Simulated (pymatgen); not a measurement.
# NaVF₃ in two crystal structures

NaVF₃ is shown here in two structures: cubic Pm3̄m with a = 4.168 Å, and orthorhombic Pnma with a = 5.677 Å, b = 7.800 Å and c = 5.421 Å; both cells were computed by DFT. Both patterns are computed, not measured: kinematic X-ray intensities for Cu Kα₁ radiation (1.5406 Å) from 10° to 45°, with B factors of 0.5 to 0.7 Å² and neutral spherical atoms. Lines under 2 % of the strongest are left out.

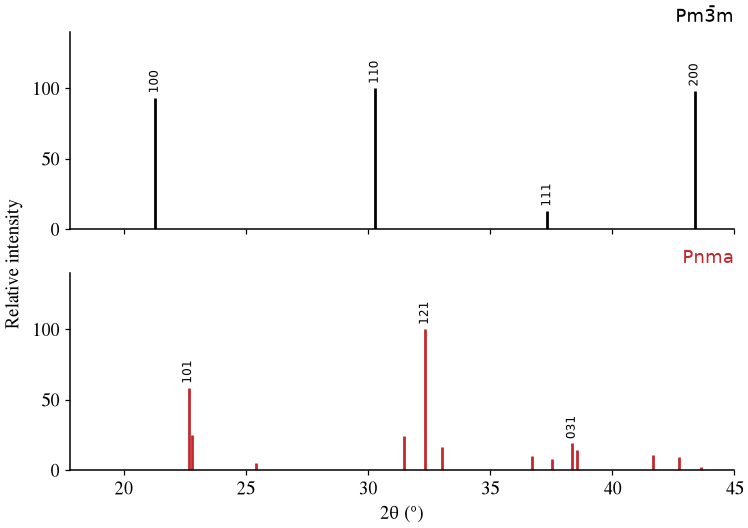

A line at 30.30° (100 %) points to Pm3̄m: Pnma has none within 0.6° of it. A line at 32.35° (100 %) points to Pnma: Pm3̄m has none within 0.6° of it. The Pm3̄m form takes 14.5 Å³ an atom, the Pnma form 12.0 Å³. The simulation doesn't tell which of the two is stable.

Run times and hardware (pymatgen, X-ray powder pattern, NaVF3): 2 runs, 1.2 to 1.4 s each, on 1 thread of Arm Neoverse V2, shared host.
